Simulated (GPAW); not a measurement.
## Electronic structure of Mg₅Ge in real space

```
Ge Mg
1.0
     8.19353    0.00000    0.00000
     0.00000    0.00000   -8.19353
     0.00000    8.19353    0.00000
Ge Mg
4 20
Direct
  0.50000 0.50000 0.00000
  0.00000 0.50000 0.50000
  0.00000 0.00000 0.00000
  0.50000 0.00000 0.50000
  0.87484 0.62516 0.12517
  0.37484 0.62516 0.62516
  0.37484 0.12516 0.12517
  0.87484 0.12516 0.62516
  0.87484 0.87484 0.37484
  0.37484 0.87484 0.87484
  0.37484 0.37484 0.37484
  0.87484 0.37484 0.87484
  0.62516 0.87484 0.12517
  0.12517 0.87484 0.62516
  0.12517 0.37484 0.12517
  0.62516 0.37484 0.62516
  0.62516 0.62516 0.37484
  0.12517 0.62516 0.87484
  0.12517 0.12517 0.37484
  0.62516 0.12517 0.87484
  0.25000 0.75000 0.25000
  0.75000 0.75000 0.75000
  0.75000 0.25000 0.25000
  0.25000 0.25000 0.75000
```

Space group F-43m; a structure from a database of computed crystals, not necessarily the ambient phase.

Level of theory: GPAW 26.7.0, Kohn-Sham DFT of a periodic cell, PBEsol, PAW data sets made by gpaw-setup for the functional.

Core electrons are frozen (PAW), and the valence fields are smoothed inside the atomic spheres.

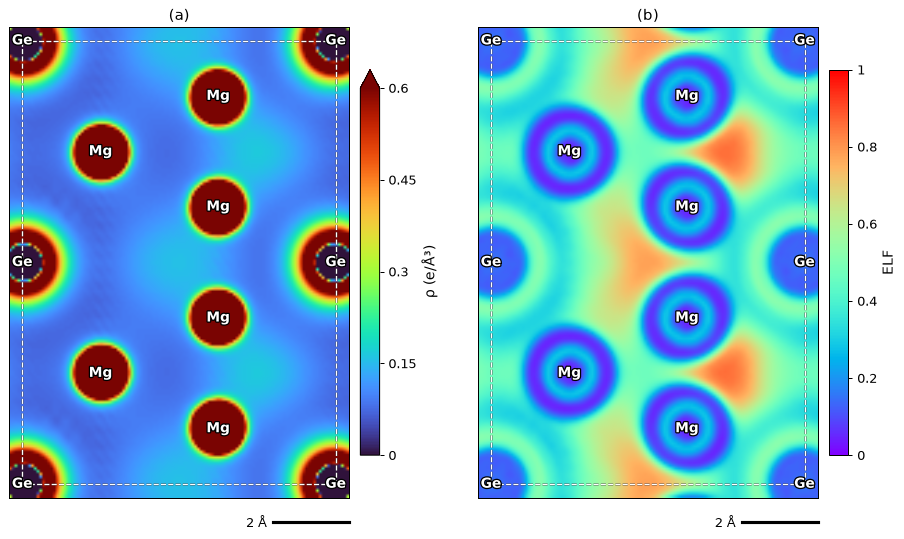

Figure 1. (a) valence pseudo-density; (b) ELF on the (011) plane of the conventional cell.

> What does the map show?

Atoms in the plane: Ge and Mg. Mg–Ge (3.40 Å): ρ is about 0.1 e/Å³ halfway, with its minimum of 0.09 e/Å³ about 1.4 Å from Mg; the ELF peaks at about 0.50 in the valence shell of Ge, 1.3 Å from its nucleus, and is about 0.40 at the midpoint. Mg–Ge (3.55 Å): the density is about 0.08 e/Å³ at the midpoint, with its minimum of 0.08 e/Å³ about 1.4 Å from Mg; the ELF is about 0.30 at the midpoint. Between the atoms the lowest density in this plane is 0.07 e/Å³. The ELF has a maximum of about 0.85 in the space between the atoms, 1.7 Å from four Mg atoms, on no atom or two-centre bond.

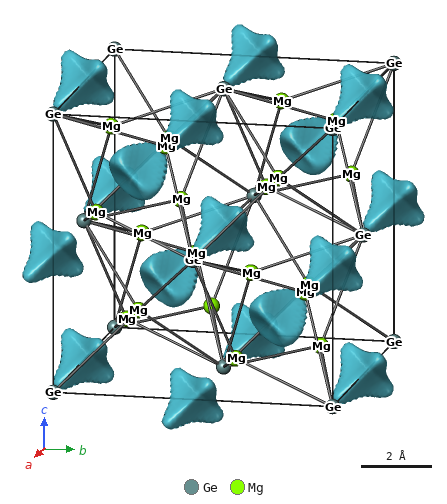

Figure 2. Isosurface of the electron localisation function at 0.7 (cyan), seen slightly off an axis. Only the valence region is drawn (cores and ρ < 0.01 e/Å³ removed). Sticks mark near contacts.

> Describe the localisation domains.

At this value the surface marks out eight pockets between the atoms, centred on no nucleus (multi-centre or interstitial), counted in one cell of 24 atoms. Regions shared between cells count once.

The PBEsol single point behind this (6 atoms in its input) took 1.7 min of wall time on one thread of Arm Neoverse V2. The host was shared, so the time is rough.
